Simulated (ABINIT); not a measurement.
# CdS (Hawleyite): making up for missing bands

Aim: few bands, with and without a completion of the sum over empty states, for CdS (Hawleyite).

Main program and level: ABINIT 10.8.3; PBE and many-body steps on it, plane waves.

## Step 1: Starting point

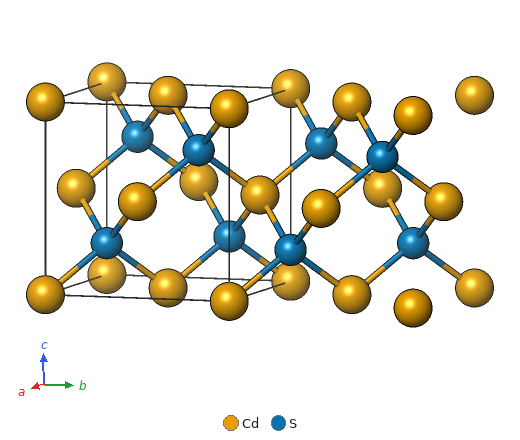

Start, viewed slightly off an axis; cadmium orange, sulfur blue. 1×2×1 cells are drawn. This picture shows the conventional cell, with its axes. Bonds to atoms that aren't drawn are left out. Some periodic images of atoms are drawn too.

Structure file:

```cif
data_structure
_symmetry_space_group_name_H-M 'F-43m'
_symmetry_Int_Tables_number 216
_cell_length_a 5.9164
_cell_length_b 5.9164
_cell_length_c 5.9164
_cell_angle_alpha 90.000
_cell_angle_beta 90.000
_cell_angle_gamma 90.000
_cell_volume 207.10
loop_
_atom_site_label
_atom_site_type_symbol
_atom_site_symmetry_multiplicity
_atom_site_Wyckoff_symbol
_atom_site_fract_x
_atom_site_fract_y
_atom_site_fract_z
_atom_site_occupancy
Cd1 Cd 4 a 0.00000 0.00000 0.00000 1
S1 S 4 d 0.25000 0.25000 0.75000 1
```

 The runs that relaxed it are not among those shown.

## Step 2: Empty states on the mesh, 4×4×4 mesh, 183 bands

This step: ABINIT 10.8.3; DFT, PBE, plane waves, norm-conserving pseudopotentials.

The sums over transitions need many empty states on a uniform mesh; this step solves for them.

Contents of run.abi:

```
acell 3*1.0 Angstrom
rprim 
  0.000000000000 2.958200000000 2.958200000000
  2.958200000000 0.000000000000 2.958200000000
  2.958200000000 2.958200000000 -0.000000000000
ntypat 2
znucl 48 16
natom 2
typat 1 2
xred 
  0.000000000000 0.000000000000 0.000000000000
  0.250000000000 0.250000000000 0.250000000000
pp_dirpath "pseudos"
pseudos "Cd.upf, S.upf"
ecut 47
ngkpt 4 4 4
nshiftk 1
shiftk 0 0 0
kptopt 1
chksymbreak 0
iscf -2
irdden 1
istwfk *1
nband 183
nbdbuf 16
tolwfr 1e-09
nstep 60
prtvol 0
indata_prefix "in"
outdata_prefix "out"
tmpdata_prefix "tmp"
```

Run with:

```sh
$ OMP_NUM_THREADS=1 mpirun -n 4 abinit run.abi > log
```

Numbers of over 12 decimals in the logs are rounded to 6 here.

What it wrote:

```text
.Version 10.8.3 of ABINIT. v10.8.2 released Aug 2026.

 Symmetries : space group F-4 3 m (#216); Bravais cF (face-center cubic)
[... echo of the input left out ...]
== DATASET  1 ==================================================================
-   mpi_nproc: 4, omp_nthreads: 1 (-1 if OMP is not activated)

--- !DatasetInfo
iteration_state: {dtset: 1, }
dimensions: {natom: 2, nkpt: 8, mband: 183, nsppol: 1, nspinor: 1, nspden: 1, mpw: 5410, }
cutoff_energies: {ecut:  47.0, pawecutdg:  -1.0, }
[...]
4.08096    4.11043    4.12900    4.12900    4.12900    4.15970    4.15970    4.15970
   4.27367    4.27367    4.27367    4.30766    4.30766    4.33025    4.35548    4.35548
   4.35548    4.41729    4.41730    4.41734    4.45029    4.45031    4.45053
 prteigrs : prtvol=0 or 1, do not print more k-points.

== END DATASET(S) ==============================================================
================================================================================

 -outvars: echo values of variables after computation  --------
            nband         183
             nkpt           8
          spgroup         216
 [... the other variables as echoed above ...]

 Calculation completed.
```

Wall time 97 s (4 MPI ranks of Arm Neoverse V1, shared host); peak memory 0.45 GiB.

Numbers from this step:

```yaml
gap: 1.051 eV
k_of_the_valence_top: 0, 0, 0
k_of_the_conduction_bottom: 0, 0, 0
least_direct_gap: 1.051 eV
k_points_computed: 8
lowest_point_of_the_top_converged_band_above_the_valence_top: 109.3054 eV
```

On this mesh the gap is 1.051 eV.

The density comes from a self-consistent run that is not shown.

## Step 3: Screening, 4×4×4 mesh, 167 bands, screening to 190.5 eV

The RPA dielectric matrix is built and inverted for each q.

This step: RPA screening on PBE, plane waves, norm-conserving pseudopotentials.

Edit run.abi of step 2 so:

```diff
@@ -20,10 +20,11 @@
 chksymbreak 0
-iscf -2
-irdden 1
 istwfk *1
-nband 183
-nbdbuf 16
-tolwfr 1e-09
-nstep 60
-prtvol 0
+occopt 1
+irdwfk 1
+optdriver 3
+nband 167
+ecuteps 7
+inclvkb 2
+awtr 1
+symchi 1
 indata_prefix "in"
```

What it wrote:

```text
.Version 10.8.3 of ABINIT. v10.8.2 released Aug 2026.

 Symmetries : space group F-4 3 m (#216); Bravais cF (face-center cubic)
[... echo of the input left out ...]
== DATASET  1 ==================================================================
-   mpi_nproc: 4, omp_nthreads: 1 (-1 if OMP is not activated)

--- !DatasetInfo
iteration_state: {dtset: 1, }
dimensions: {natom: 2, nkpt: 8, mband: 167, nsppol: 1, nspinor: 1, nspden: 1, mpw: 5410, }
cutoff_energies: {ecut:  47.0, pawecutdg:  -1.0, }
electrons: {nelect:   2.60000000E+01, charge:   0.00000000E+00, occopt:   1.00000000E+00, tsmear:   1.00000000E-02, }

 SCREENING: Calculation of the susceptibility and dielectric matrices

 Based on a program developped by R.W. Godby, V. Olevano, G. Onida, and L. Reining.
 Incorporated in ABINIT by V. Olevano, G.-M. Rignanese, and M. Torrent.
.Using double precision arithmetic ; gwpc =  8

[... cell and pseudopotentials left out ...]
--------------------------------------------------------------------------------

 ==== K-mesh for the wavefunctions ====
 Number of points in the irreducible wedge :     8
[... list of points left out ...]
 Together with 24 symmetry operations and time-reversal symmetry
 yields    64 points in the full Brillouin Zone.

 ==== Q-mesh for the screening function ====
 Number of points in the irreducible wedge :     8
[... list of points left out ...]
 Together with 24 symmetry operations and time-reversal symmetry
 yields    64 points in the full Brillouin Zone.

 setmesh: FFT mesh size selected  =    36x   36x   36
          total number of points  =        46656

 vcoul_init : cutoff-mode = AUXILIARY_FUNCTION
 q-points for optical limit:   1
     1)      0.000010    0.000020    0.000030

- screening: taking advantage of time-reversal symmetry
- Maximum band index for partially occupied states nbvw = 13
- Remaining bands to be divided among processors   nbcw = 154
- Number of bands treated by each node ~38

 Number of electrons calculated from density =   26.0000; Expected =   26.0000
 average of density, n =  0.074416
 r_s =    1.4749
 omega_plasma =   26.3140 [eV]

 calculating chi0 at frequencies [eV] :
  1    0.000000E+00    0.000000E+00
  2    0.000000E+00    2.631405E+01

--------------------------------------------------------------------------------
  q-point number  1        q = ( 0.000000, 0.000000, 0.000000) [r.l.u.]
--------------------------------------------------------------------------------
[... chi0 elements left out ...]
 For q-point:  0.000010 0.000020 0.000030
  dielectric constant =  12.1253
  dielectric constant without local fields =  12.8607

  Average fulfillment of the sum rule on Im[epsilon] for q-point    1 :     75.05  [%]
[... wings left out ...]
  q-point number  2        q = ( 0.250000, 0.000000, 0.000000) [r.l.u.]
--------------------------------------------------------------------------------
[... chi0 elements left out ...]
  Average fulfillment of the sum rule on Im[epsilon] for q-point    2 :     84.25  [%]

 [... 6 further q-points ...]
```

Wall time 1.7 min (4 MPI ranks); peak memory 1.7 GiB; 6.9 min of CPU time.

This step gave:

```yaml
eps_infinity_with_local_fields_on_this_mesh_along_the_program_s_q_direction: 12.13
the_same_without_local_fields: 12.86
plasma_frequency: 26.31 eV
plane_waves_in_the_screening_matrix: 331
```

Local fields lower ε∞ by 6 %. On a Γ-centred mesh this coarse the value itself is usually too large, while a short band sum pulls it down.

## Step 4: 167 bands

The self-energy is evaluated for the states that the input lists, and the levels follow from it, in one-shot runs by the linearised quasiparticle equation.

This step: G0W0 on PBE, plane waves, norm-conserving pseudopotentials.

Edit run.abi of step 3 so:

```diff
@@ -23,8 +23,15 @@
 irdwfk 1
-optdriver 3
+optdriver 4
 nband 167
+gwcalctyp 0
+ecutsigx 47
+symsigma 1
+nkptgw 1
+kptgw 
+  0.0000000000 0.0000000000 0.0000000000
+bdgw 
+  11 17
 ecuteps 7
-inclvkb 2
-awtr 1
-symchi 1
+irdscr 1
+ppmodel 1
 indata_prefix "in"
```

What it wrote:

```text
.Version 10.8.3 of ABINIT. v10.8.2 released Aug 2026.

 Symmetries : space group F-4 3 m (#216); Bravais cF (face-center cubic)
[... echo of the input left out ...]
== DATASET  1 ==================================================================
-   mpi_nproc: 4, omp_nthreads: 1 (-1 if OMP is not activated)

--- !DatasetInfo
iteration_state: {dtset: 1, }
dimensions: {natom: 2, nkpt: 8, mband: 167, nsppol: 1, nspinor: 1, nspden: 1, mpw: 5410, }
cutoff_energies: {ecut:  47.0, pawecutdg:  -1.0, }
electrons: {nelect:   2.60000000E+01, charge:   0.00000000E+00, occopt:   1.00000000E+00, tsmear:   1.00000000E-02, }

 SIGMA: Calculation of the GW corrections

 Based on a program developped by R.W. Godby, V. Olevano, G. Onida, and L. Reining.
 Incorporated in ABINIT by V. Olevano, G.-M. Rignanese, and M. Torrent.
.Using double precision arithmetic ; gwpc =  8

[... cell and pseudopotentials left out ...]
--------------------------------------------------------------------------------

 ==== K-mesh for the wavefunctions ====
 Number of points in the irreducible wedge :     8
[... list of points left out ...]
 Together with 24 symmetry operations and time-reversal symmetry
 yields    64 points in the full Brillouin Zone.

 ==== Q-mesh for screening function ====
 Number of points in the irreducible wedge :     8
[... list of points left out ...]
 Together with 24 symmetry operations and time-reversal symmetry
 yields    64 points in the full Brillouin Zone.

 vcoul_init : cutoff-mode = AUXILIARY_FUNCTION
 q-points for optical limit:   1
     1)      0.000010    0.000020    0.000030
 setmesh: FFT mesh size selected  =    50x   50x   50
          total number of points  =       125000

 Number of electrons calculated from density =   26.0000; Expected =   26.0000
 average of density, n =  0.074416
 r_s =    1.4749
 omega_plasma =   26.3140 [eV]

 === KS Band Gaps ===
  >>>> For spin  1
   Minimum direct gap =   1.0517 [eV], located at k-point      :   0.0000  0.0000  0.0000
   Fundamental gap    =   1.0517 [eV], Top of valence bands at :   0.0000  0.0000  0.0000
                                       Bottom of conduction at :   0.0000  0.0000  0.0000
 SIGMA fundamental parameters:
 PLASMON POLE MODEL  1
 number of plane-waves for SigmaX                 5329
 number of plane-waves for SigmaC and W            331
 number of plane-waves for wavefunctions          5329
 number of bands                                   167
 number of independent spin polarizations            1
 number of spinorial components                      1
 number of k-points in IBZ                           8
 number of q-points in IBZ                           8
 number of symmetry operations                      24
 number of k-points in BZ                           64
 number of q-points in BZ                           64
 number of frequencies for dSigma/dE                 9
 frequency step for dSigma/dE [eV]                0.25
 number of omega for Sigma on real axis              0
 max omega for Sigma on real axis  [eV]           0.00
 zcut for avoiding poles [eV]                     0.10

 EPSILON^-1 parameters (SCR file):
 dimension of the eps^-1 matrix on file            331
 dimension of the eps^-1 matrix used               331
 number of plane-waves for wavefunctions          5329
 number of bands                                   167
 number of q-points in IBZ                           8
 number of frequencies                               2
 number of real frequencies                          1
 number of imag frequencies                          1

 matrix elements of self-energy operator (all in [eV])

 Perturbative Calculation

--- !SelfEnergy_ee
iteration_state: {dtset: 1, }
kpoint     : [   0.000,    0.000,    0.000, ]
spin       : 1
KS_gap     :    1.052
QP_gap     :    1.994
Delta_QP_KS:    0.943
data: !SigmaeeData |
     Band     E0 <VxcDFT>   SigX SigC(E0)      Z dSigC/dE  Sig(E)    E-E0       E
       11   3.886 -15.122 -18.135   1.942   0.777  -0.288 -15.953  -0.832   3.054
       12   3.886 -15.122 -18.135   1.942   0.777  -0.288 -15.953  -0.832   3.054
       13   3.886 -15.122 -18.135   1.942   0.777  -0.288 -15.953  -0.832   3.054
       14   4.937 -10.572  -6.678  -3.757   0.809  -0.236 -10.461   0.111   5.048
       15  10.422 -10.464  -5.655  -4.384   0.807  -0.240 -10.121   0.343  10.765
       16  10.422 -10.464  -5.655  -4.384   0.807  -0.240 -10.121   0.343  10.765
       17  10.422 -10.464  -5.655  -4.384   0.807  -0.240 -10.121   0.343  10.765

== END DATASET(S) ==============================================================
================================================================================

 -outvars: echo values of variables after computation  --------
           etotal      0.0000000000E+00
            nband         167
             nkpt           8
          spgroup         216
 [... the other variables as echoed above ...]

 Calculation completed.
```

Wall time 16 s (4 MPI ranks); peak memory 1.6 GiB; 65 s of CPU time.

This step gave:

```
G0W0 gap on the points computed              : 1.994 eV
starting gap on the mesh                     : 1.051 eV
k of the valence top                         : 0, 0, 0
k of the conduction bottom                   : 0, 0, 0
Z at the valence top                         : 0.777
Z at the conduction bottom                   : 0.809
least direct G0W0 gap on the computed points : 1.994 eV
```

The gap on the mesh goes from 1.05 eV to 1.99 eV, a correction of +0.94 eV.

## Step 5: Screening, 4×4×4 mesh, 26 bands, screening to 190.5 eV

This step: RPA screening on PBE, plane waves, norm-conserving pseudopotentials.

Edit run.abi of step 4 so:

```diff
@@ -23,15 +23,8 @@
 irdwfk 1
-optdriver 4
-nband 167
-gwcalctyp 0
-ecutsigx 47
-symsigma 1
-nkptgw 1
-kptgw 
-  0.0000000000 0.0000000000 0.0000000000
-bdgw 
-  11 17
+optdriver 3
+nband 26
 ecuteps 7
-irdscr 1
-ppmodel 1
+inclvkb 2
+awtr 1
+symchi 1
 indata_prefix "in"
```

What it wrote:

```text
.Version 10.8.3 of ABINIT. v10.8.2 released Aug 2026.

 Symmetries : space group F-4 3 m (#216); Bravais cF (face-center cubic)
[... echo of the input left out ...]
== DATASET  1 ==================================================================
-   mpi_nproc: 4, omp_nthreads: 1 (-1 if OMP is not activated)

--- !DatasetInfo
iteration_state: {dtset: 1, }
dimensions: {natom: 2, nkpt: 8, mband: 26, nsppol: 1, nspinor: 1, nspden: 1, mpw: 5410, }
cutoff_energies: {ecut:  47.0, pawecutdg:  -1.0, }
electrons: {nelect:   2.60000000E+01, charge:   0.00000000E+00, occopt:   1.00000000E+00, tsmear:   1.00000000E-02, }

 SCREENING: Calculation of the susceptibility and dielectric matrices

 Based on a program developped by R.W. Godby, V. Olevano, G. Onida, and L. Reining.
 Incorporated in ABINIT by V. Olevano, G.-M. Rignanese, and M. Torrent.
.Using double precision arithmetic ; gwpc =  8

[... cell and pseudopotentials left out ...]
--------------------------------------------------------------------------------

 ==== K-mesh for the wavefunctions ====
 Number of points in the irreducible wedge :     8
[... list of points left out ...]
 Together with 24 symmetry operations and time-reversal symmetry
 yields    64 points in the full Brillouin Zone.

 ==== Q-mesh for the screening function ====
 Number of points in the irreducible wedge :     8
[... list of points left out ...]
 Together with 24 symmetry operations and time-reversal symmetry
 yields    64 points in the full Brillouin Zone.

 setmesh: FFT mesh size selected  =    36x   36x   36
          total number of points  =        46656

 vcoul_init : cutoff-mode = AUXILIARY_FUNCTION
 q-points for optical limit:   1
     1)      0.000010    0.000020    0.000030

- screening: taking advantage of time-reversal symmetry
- Maximum band index for partially occupied states nbvw = 13
- Remaining bands to be divided among processors   nbcw = 13
- Number of bands treated by each node ~3

 Number of electrons calculated from density =   26.0000; Expected =   26.0000
 average of density, n =  0.074416
 r_s =    1.4749
 omega_plasma =   26.3140 [eV]

 calculating chi0 at frequencies [eV] :
  1    0.000000E+00    0.000000E+00
  2    0.000000E+00    2.631405E+01

--------------------------------------------------------------------------------
  q-point number  1        q = ( 0.000000, 0.000000, 0.000000) [r.l.u.]
--------------------------------------------------------------------------------
[... chi0 elements left out ...]
 For q-point:  0.000010 0.000020 0.000030
  dielectric constant =  11.9223
  dielectric constant without local fields =  12.7069

  Average fulfillment of the sum rule on Im[epsilon] for q-point    1 :     15.74  [%]
[... wings left out ...]
  q-point number  2        q = ( 0.250000, 0.000000, 0.000000) [r.l.u.]
--------------------------------------------------------------------------------
[... chi0 elements left out ...]
  Average fulfillment of the sum rule on Im[epsilon] for q-point    2 :     31.01  [%]

 [... 6 further q-points ...]
```

Run time: 13 s. Hardware: 4 MPI ranks; peak memory 0.82 GiB; 54 s of CPU time.

Numbers from this step:

```
ε∞ with local fields, on this mesh, along the program's q direction : 11.92
the same without local fields                                       : 12.71
plasma frequency                                                    : 26.31 eV
plane waves in the screening matrix                                 : 331
```

(Part 1 of 2 ends here.)

[Paths, hosts, dates, memory and timing lines, banners, echoed tables and standing remarks are left out of the program output.]

[Logs are printed without paths, hosts, clocks, repeated set-up lines and the standing remarks that a program may print on its own settings, such as how far it seeks lower states.]

[Runs of the session that timed out or met a known fault of the program may be left out.]

[Hosts, paths, dates, database ids (printed as entryN), source tags and the programs' standing remarks are cut or masked in the printed files.]

[G0W0 gaps are taken among the corrected bands and points alone; a level outside them can change the order at an edge.]

[Where the unnamed code stands beside ABINIT at settings called matched, ABINIT's density can come from a denser mesh and the files from another edition; pairs whose starting gaps differed by over 0.03 eV were left out, so agreement reads better than it is.]
